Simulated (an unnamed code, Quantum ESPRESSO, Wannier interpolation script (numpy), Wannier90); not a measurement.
# PdRh: spin Hall conductivity from Wannier functions, part 2 of 3

How well does PdRh turn a charge current into a spin current?

Quantum ESPRESSO and Wannier90; PBE, plane waves, spinors with spin–orbit coupling; Wannier interpolation.

So far. Step 2 (SCF on spinors): The run, held to time reversal, converged; its Fermi energy lies at 20.20 eV on this program's zero. Step 6 (Another try): The subspace is picked from the outer window, which must hold at least as many states as functions at every k-point. Its top has to go up.

In doubt: a PseudoDojo file used here is known to give poor structures and forces, which bears on pressures, cells, forces and phonons.

## Step 7: Wannier90

Level of this step: PBE plane-wave DFT on spinors with spin-orbit coupling, PseudoDojo norm-conserving fully relativistic potentials; Wannier functions (Wannier90).

The subspace is chosen for smoothness across the zone with the frozen states kept; with no localisation steps the functions are the projections of the trial orbitals on that subspace.

w.win reads:

```
num_wann = 36
num_bands = 74
exclude_bands = 1-16
dis_win_max = 63.66
dis_froz_max = 23.2
dis_num_iter = 100
dis_conv_tol = 1e-7
dis_mix_ratio = 0.8
num_iter = 0
conv_tol = 1e-6
conv_window = 4
num_print_cycles = 50
guiding_centres = true
spinors = true
spn_formatted = true
write_u_matrices = true
begin projections
f=0.000000,0.000000,0.000000:s;p;d
f=0.500000,0.500000,0.500000:s;p;d
end projections
begin unit_cell_cart
ang
 1.37921497 0.79629014 4.49524605
 -1.37921497 0.79629014 4.49524605
 0.00000000 -1.59258027 4.49524605
end unit_cell_cart
begin atoms_frac
Pd 0.00000000 0.00000000 0.00000000
Rh 0.50000000 0.50000000 0.50000000
end atoms_frac
mp_grid = 6 6 6
begin kpoints
 0.0000000000 0.0000000000 0.0000000000
 0.0000000000 0.0000000000 0.1666666667
 0.0000000000 0.0000000000 0.3333333333
 ... (the rest of the uniform mesh)
end kpoints
```

On the command line:

```
OMP_NUM_THREADS=1 mpirun -n 4 wannier90.x w > wannier90.out
```

The program printed:

```text
[excerpt: banners, tables of k-points and intermediate centres left out]
                                    SYSTEM
                                    ------
                              Lattice Vectors (Ang)
                    a_1     1.379215   0.796290   4.495246
                    a_2    -1.379215   0.796290   4.495246
                    a_3     0.000000  -1.592580   4.495246
                   Unit Cell Volume:      29.62157  (Ang^3)
                        Reciprocal-Space Vectors (Ang^-1)
                    b_1     2.277812   1.315095   0.465913
                    b_2    -2.277812   1.315095   0.465913
                    b_3    -0.000000  -2.630191   0.465913
 *----------------------------------------------------------------------------*
 |   Site       Fractional Coordinate          Cartesian Coordinate (Ang)     |
 +----------------------------------------------------------------------------+
 | pd   1   0.00000   0.00000   0.00000   |    0.00000   0.00000   0.00000    |
 | rh   1   0.50000   0.50000   0.50000   |    0.00000   0.00000   6.74287    |
 *----------------------------------------------------------------------------*
                                ------------
                                K-POINT GRID
                                ------------
             Grid size =  6 x  6 x  6      Total points =  216
 *---------------------------------- MAIN ------------------------------------*
 |  Number of Wannier Functions               :                36             |
 |  Number of Objective Wannier Functions     :                36             |
 |  Number of input Bloch states              :                74             |
[... cut ...]
  WF centre and spread    4  ( -0.000000, -0.000000,  0.000000 )     2.10365598
  WF centre and spread    5  ( -0.000000, -0.000000, -0.000000 )     2.01243605
  WF centre and spread    6  (  0.000000,  0.000000, -0.000000 )     2.01243606
  WF centre and spread    7  ( -0.000000,  0.000000, -0.000000 )     2.01243637
  WF centre and spread    8  (  0.000000, -0.000000,  0.000000 )     2.01243637
  WF centre and spread    9  (  0.000000, -0.000000, -0.000000 )     0.70437103
  WF centre and spread   10  (  0.000000, -0.000000, -0.000000 )     0.70437103
  WF centre and spread   11  ( -0.000000, -0.000000, -0.000000 )     0.71152618
  WF centre and spread   12  (  0.000000, -0.000000,  0.000000 )     0.71152618
  WF centre and spread   13  (  0.000000, -0.000000, -0.000000 )     0.71152619
  WF centre and spread   14  ( -0.000000, -0.000000, -0.000000 )     0.71152619
  WF centre and spread   15  ( -0.000000, -0.000000,  0.000000 )     0.70058518
  WF centre and spread   16  ( -0.000000, -0.000000, -0.000000 )     0.70058518
  WF centre and spread   17  (  0.000000,  0.000000,  0.000000 )     0.70058518
  WF centre and spread   18  (  0.000000, -0.000000, -0.000000 )     0.70058518
  WF centre and spread   19  (  0.000000, -0.000000,  6.742869 )     2.04737955
  WF centre and spread   20  (  0.000000, -0.000000,  6.742869 )     2.04737955
  WF centre and spread   21  (  0.000000,  0.000000,  6.742869 )     2.21155687
  WF centre and spread   22  (  0.000000,  0.000000,  6.742869 )     2.21155687
  WF centre and spread   23  (  0.000000,  0.000000,  6.742869 )     2.09863124
  WF centre and spread   24  ( -0.000000,  0.000000,  6.742869 )     2.09863124
  WF centre and spread   25  ( -0.000000, -0.000000,  6.742869 )     2.09863161
  WF centre and spread   26  (  0.000000,  0.000000,  6.742869 )     2.09863161
  WF centre and spread   27  (  0.000000, -0.000000,  6.742869 )     0.75280193
  WF centre and spread   28  (  0.000000, -0.000000,  6.742869 )     0.75280193
  WF centre and spread   29  (  0.000000,  0.000000,  6.742869 )     0.76716013
  WF centre and spread   30  (  0.000000, -0.000000,  6.742869 )     0.76716013
  WF centre and spread   31  (  0.000000, -0.000000,  6.742869 )     0.76716013
  WF centre and spread   32  ( -0.000000, -0.000000,  6.742869 )     0.76716013
  WF centre and spread   33  (  0.000000, -0.000000,  6.742869 )     0.74699728
  WF centre and spread   34  ( -0.000000,  0.000000,  6.742869 )     0.74699728
  WF centre and spread   35  ( -0.000000,  0.000000,  6.742869 )     0.74699728
  WF centre and spread   36  (  0.000000,  0.000000,  6.742869 )     0.74699728
  Sum of centres and spreads (  0.000000,  0.000000,121.371643 )    47.70100913
         Spreads (Ang^2)       Omega I      =    27.298848407
        ================       Omega D      =     0.000133846
                               Omega OD     =    20.402026547
    Final Spread (Ang^2)       Omega Total  =    47.701008800
 Writing checkpoint file w.chk... done
 *---------------------------------------------------------------------------*
 |                               PLOTTING                                    |
 *---------------------------------------------------------------------------*
 *===========================================================================*
 *===========================================================================*
 All done: wannier90 exiting
```

Numbers from this step:

| Quantity | Value |
| --- | --- |
| gauge-invariant spread | 27.30 Å² |
| diagonal spread | 1.34e-4 Å² |
| off-diagonal spread | 20.40 Å² |
| total spread | 47.70 Å² |

## Step 8: Check of the interpolation

Before any sum the model is held against the path.

w.win reads:

```
(the same file with)
geninterp = true
```

On the command line:

```
OMP_NUM_THREADS=1 postw90.x w > geninterp.out
```

The program printed:

```text
[excerpt: banners, tables of k-points and intermediate centres left out]
                                    SYSTEM
                                    ------
                              Lattice Vectors (Ang)
                    a_1     1.379215   0.796290   4.495246
                    a_2    -1.379215   0.796290   4.495246
                    a_3     0.000000  -1.592580   4.495246
                   Unit Cell Volume:      29.62157  (Ang^3)
                        Reciprocal-Space Vectors (Ang^-1)
                    b_1     2.277812   1.315095   0.465913
                    b_2    -2.277812   1.315095   0.465913
                    b_3    -0.000000  -2.630191   0.465913
 *----------------------------------------------------------------------------*
 |   Site       Fractional Coordinate          Cartesian Coordinate (Ang)     |
 +----------------------------------------------------------------------------+
 | pd   1   0.00000   0.00000   0.00000   |    0.00000   0.00000   0.00000    |
 | rh   1   0.50000   0.50000   0.50000   |    0.00000   0.00000   6.74287    |
 *----------------------------------------------------------------------------*
 *-------------------------------- POSTW90 -----------------------------------*
 |  Number of Wannier Functions               :                36             |
 |  Number of electrons per state             :                 1             |
 |  Scissor shift applied to conduction bands :             0.000             |
 |  Number of valence bands                   :       not defined             |
 |  Fermi energy (eV)                         :             0.000             |
 |  Output verbosity (1=low, 5=high)          :                 1             |
 |  Timing Level (1=low, 5=high)              :                 1             |
[... cut ...]
 *----------------------------------------------------------------------------*
 *----------------------------------------------------------------------------*
 *------------------------Generic Band Interpolation--------------------------*
 |  Compute Properties at given k-points      :                 T             |
 |  Calculate band gradients                  :                 F             |
 |  Write data into a single file             :                 T             |
 *----------------------------------------------------------------------------*
 *---------------------------------- K-MESH ----------------------------------*
 +----------------------------------------------------------------------------+
 |                    Distance to Nearest-Neighbour Shells                    |
 |                    ------------------------------------                    |
 |          Shell             Distance (Ang^-1)          Multiplicity         |
 |          -----             -----------------          ------------         |
 +----------------------------------------------------------------------------+
 | The b-vectors are chosen automatically                                     |
 | The following shells are used:                       1,  2                 |
 +----------------------------------------------------------------------------+
 |                        Shell   # Nearest-Neighbours                        |
 |                        -----   --------------------                        |
 |                          1               2                                 |
 |                          2               6                                 |
 +----------------------------------------------------------------------------+
 | Completeness relation is fully satisfied [Eq. (B1), PRB 56, 12847 (1997)]  |
 +----------------------------------------------------------------------------+
 |                  b_k Vectors (Ang^-1) and Weights (Ang^2)                  |
 |                  ----------------------------------------                  |
 |            No.         b_k(x)      b_k(y)      b_k(z)        w_b           |
 |            ---        --------------------------------     --------        |
 +----------------------------------------------------------------------------+
 |                           b_k Directions (Ang^-1)                          |
 |                           -----------------------                          |
 |            No.           x           y           z                         |
 |            ---        --------------------------------                     |
 +----------------------------------------------------------------------------+
 Reading restart information from file w.chk :
 written on   at 01:22:57 ... done
 *---------------------------------------------------------------------------*
 |                      Generic Band Interpolation routines                  |
 *---------------------------------------------------------------------------*
 |                                All done.                                  |
 *---------------------------------------------------------------------------*
 *===========================================================================*
 *===========================================================================*
 All done: postw90 exiting
```

Wannier model against the run's bands. Electronic bands along the path, in eV, zero at the Fermi level; # counts the bands kept:

```csv
point,#17,#18,#19,#20,#21,#22,#23,#24
Γ,-1.10,-1.10,0.21,0.21,0.39,0.39,0.87,0.87
T,-1.50,-1.50,-1.29,-1.29,-0.58,-0.58,-0.40,-0.40
H2,-0.18,-0.18,0.21,0.21,6.82,6.82,7.07,7.07
H0,-0.18,-0.18,0.21,0.21,6.82,6.82,7.07,7.07
L,-0.19,-0.19,0.78,0.78,3.76,3.76,4.33,4.33
Γ,-1.10,-1.10,0.21,0.21,0.39,0.39,0.87,0.87
```

The same for DFT:

```csv
point,#17,#18,#19,#20,#21,#22,#23,#24
Γ,-1.10,-1.10,0.21,0.21,0.39,0.39,0.87,0.87
T,-1.50,-1.50,-1.29,-1.29,-0.58,-0.58,-0.40,-0.40
H2,-0.18,-0.18,0.21,0.21,6.23,6.23,6.49,6.49
H0,-0.18,-0.18,0.21,0.21,6.23,6.23,6.49,6.49
L,-0.19,-0.19,0.78,0.78,3.55,3.55,4.08,4.08
Γ,-1.10,-1.10,0.21,0.21,0.39,0.39,0.87,0.87
```

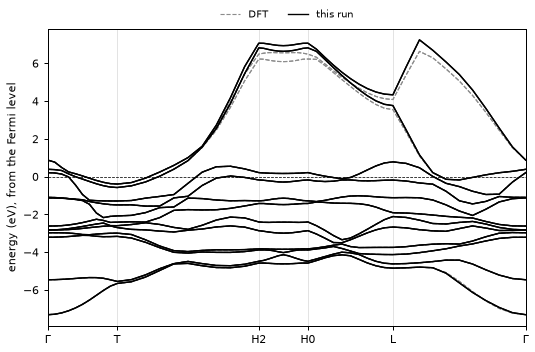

Electronic bands along the path; dashed: DFT.

This step gave:

- miss along the path near the Fermi energy, r.m.s.: 0.0045 eV
- miss along the path near the Fermi energy, largest: 0.0559 eV

## Step 9: Berry-phase sums

The spin Berry curvature peaks sharply where spin–orbit coupling splits states near the Fermi energy, so the sum is repeated on finer meshes, and a temperature smooths the occupation step.

A script takes Wannier90's subspace and gauge as they are, with no iterations of its own, and reads the exact spin matrices. Pairs of states closer than 0.02 eV are damped in the spin and orbital sums (the key broadening serves the optics alone). Meshes are rounded to multiples of the Wannier mesh, and the results are averaged over the point group, which imposes its zeros and equalities. The key l_leaves_out drops the listed p shells from the orbital operator. 

berry.in reads:

```
seed = w
model = wannier90
reduce_mesh = true
fermi_energy = 20.19635
temperature = 300
threads = 4
electrons = 19
meshes = 18 18 18  42 42 42  66 66 66
outer_window = 12.68 63.66
frozen_window = 12.68 23.2
l_leaves_out = 2 5  # p shells of the metals
broadening = 0.05
```

On the command line:

```
python berry.py berry.in
```

The program printed:

```text
Wannier interpolation of Berry-phase quantities

 bands 74, functions 36, k-points 216 (6 6 6), neighbours 8
 states in the outer window: 66 to 72; frozen: 20 to 24
 subspace: Omega_I = 27.2988 A^2 [...]; least singular value of the projections 1.49e-01; [...]; share on the trial orbitals 0.9948
 total spread 47.7010 A^2
   n      centre (A)                     spread (A^2)
   1    0.0000    0.0000    0.0000     1.9561
   2    0.0000    0.0000    0.0000     1.9561
   3    0.0000    0.0000    0.0000     2.1037
   4    0.0000    0.0000    0.0000     2.1037
   5    0.0000    0.0000    0.0000     2.0124
   6    0.0000    0.0000    0.0000     2.0124
[...]
sums are averaged over 24 operations of the point group (12 with time reversal)
 Fermi level of the model for 19 electrons at 300 K: 20.2112 eV (+15 meV from the typed one)
 model ready after 8 s

 anomalous Hall conductivity at the Fermi level (S/cm)
   mesh            T = 0: yz          zx          xy    |  T: yz          zx          xy       seconds   points summed
   18   18   18          0.0         0.0         0.0  |         0.0         0.0         0.0       4.0      5832
   42   42   42          0.0         0.0         0.0  |         0.0         0.0         0.0       6.2      9504
   66   66   66          0.0         0.0         0.0  |         0.0         0.0         0.0      20.6     31536
 mesh 18 18 18: spin Hall z:xy x:yz y:zx     958.0    1289.9    1301.6; orbital    2101.7    1194.8    2362.0; Nernst   0.000   0.000   0.000
 mesh 42 42 42: spin Hall z:xy x:yz y:zx     983.6    1322.9    1323.2; orbital    2182.1    1231.3    2319.6; Nernst   0.000   0.000   0.000
 mesh 66 66 66: spin Hall z:xy x:yz y:zx    1089.2    1316.9    1326.5; orbital    2194.4    1207.6    2321.9; Nernst   0.000   0.000   0.000
 largest part removed by the averaging on the shifted mesh 18 18 18 (noise of model and mesh): ahc 0, shc 187, ohc 164

 at the Fermi level, T = 300 K: states below 19.003, density of states 3.765 /eV a cell
[...]
plasma energies xx yy zz (eV):    7.046    7.046    6.939
[...]
spin Hall conductivity ((hbar/e) S/cm); rows current, columns field
   x       -28.1        0.0        0.0
             0.0       28.1     1316.9
             0.0    -1326.5        0.0
   y         0.0       28.1    -1316.9
            28.1        0.0        0.0
          1326.5        0.0        0.0
   z         0.0     1089.2        0.0
         -1089.2        0.0        0.0
             0.0        0.0        0.0
 orbital (atom-centred) Hall conductivity ((hbar/e) S/cm); rows current, columns field
   x       464.9        0.0        0.0
             0.0     -464.9     1207.6
             0.0    -2321.9        0.0
   y         0.0     -464.9    -1207.6
          -464.9        0.0        0.0
          2321.9        0.0        0.0
   z         0.0     2194.4        0.0
         -2194.4        0.0        0.0
             0.0        0.0        0.0
[...]
done after 39 s
```

Wall time 40 s (4 threads); peak memory 0.74 GiB; 2.3 min of CPU time.

The model follows the run's bands within 1.5 eV of the Fermi energy to 4.5 meV r.m.s. and 56 meV at worst, inside the 50 and 400 meV that were set as limits.

On the meshes from coarse to fine the spin Hall component z:xy at 300 K reads 958, 984 and 1089 (hbar/e) S/cm. The last step changes it by about 10 %.

T = 300 K, mesh [66, 66, 66]. Table of spin Hall conductivity by shift of the Fermi energy, zero at the neutral filling; values in (hbar/e) S/cm:

```csv
shift of the Fermi energy (eV),z:xy,x:yz,y:zx
-1.4,145,230,167
-1.2,-31.5,291,249
-1.0,163,129,131
-0.8,337,269,298
-0.6,607,410,512
-0.4,1040,715,733
-0.2,967,951,1002
0.0,1089,1317,1327
0.2,1471,1280,1192
0.4,1185,928,876
0.6,852,513,501
0.8,598,355,351
1.0,341,262,260
1.2,244,224,222
1.4,195,206,204
```

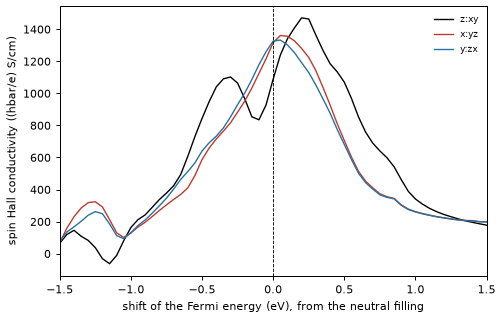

Spin Hall conductivity against shift of the Fermi energy.

The orbital current is built from atom-centred L of d and f shells and p of p-block atoms; its size, and at times its sign, hang on that choice and on the model.

T = 300 K, mesh [66, 66, 66]. Orbital Hall conductivity against shift of the Fermi energy, zero at the neutral filling; values in (hbar/e) S/cm:

```csv
shift of the Fermi energy (eV),z:xy,x:yz,y:zx
-1.50,4464,3692,3682
-1.25,4204,3539,4168
-1.00,3730,3860,4072
-0.75,3684,3908,4285
-0.50,3484,3872,4376
-0.25,2855,3172,3459
0.00,2194,1208,2322
0.25,1031,91.7,761
0.50,219,-302,94
0.75,-141,-365,-58.5
1.00,-150,-139,-109
1.25,-17.6,31.6,21.9
1.50,73.5,130,112
```

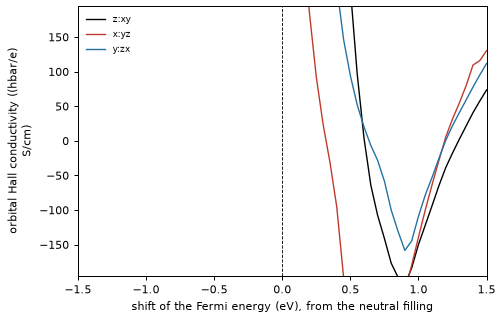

Orbital Hall conductivity against shift of the Fermi energy. Below 1 eV the curve runs off the scale.

Lorentzian half width 0.05 eV; sound only where both levels lie in the frozen window. Interband conductivity against photon energy:

```csv
photon energy (eV),Re xx = Re yy (S/cm),Re zz (S/cm)
0.0000,3203,4201
0.2500,14921,17004
0.5000,13593,12479
0.7500,9175,8604
1.0000,7887,7157
1.2500,7463,7403
1.5000,6229,5781
1.7500,5180,4935
2.0000,5053,4510
2.2500,4929,4285
2.5000,4842,4575
2.7500,4961,4380
3.0000,4210,5231
3.2500,3821,4245
3.5000,3145,3185
3.7500,2891,2921
4.0000,2877,2977
4.2500,2752,2834
4.5000,2728,2675
4.7500,2639,2590
5.0000,2762,2797
5.2500,2981,3071
5.5000,2810,2745
5.7500,2479,2453
6.0000,2160,2172
```

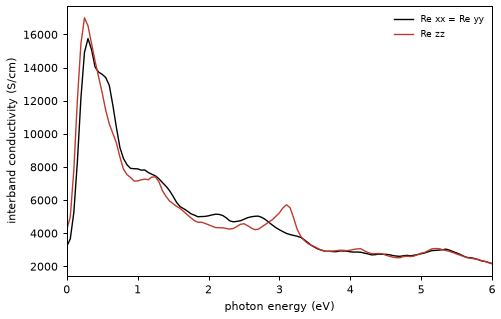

Interband conductivity against photon energy.

[end of part 2 of 3]

[Logs and program files are shortened in this print: banners, set-up blocks, solver, clock and traceback lines can be left out without a mark of their own.]

[Logs are printed without paths, hosts, clocks, repeated set-up lines and the standing remarks that a program may print on its own settings, such as how far it seeks lower states.]

[Hosts, paths, dates, database ids (printed as entryN), source tags and the programs' standing remarks are cut or masked in the printed files.]

[Where a cell is said to come from a database of computed structures, the database is the Materials Project.]

[Lattice constants of own cells that a recipe calls measured were typed without a cited source.]

[This study's Quantum ESPRESSO runs used version 7.5.]
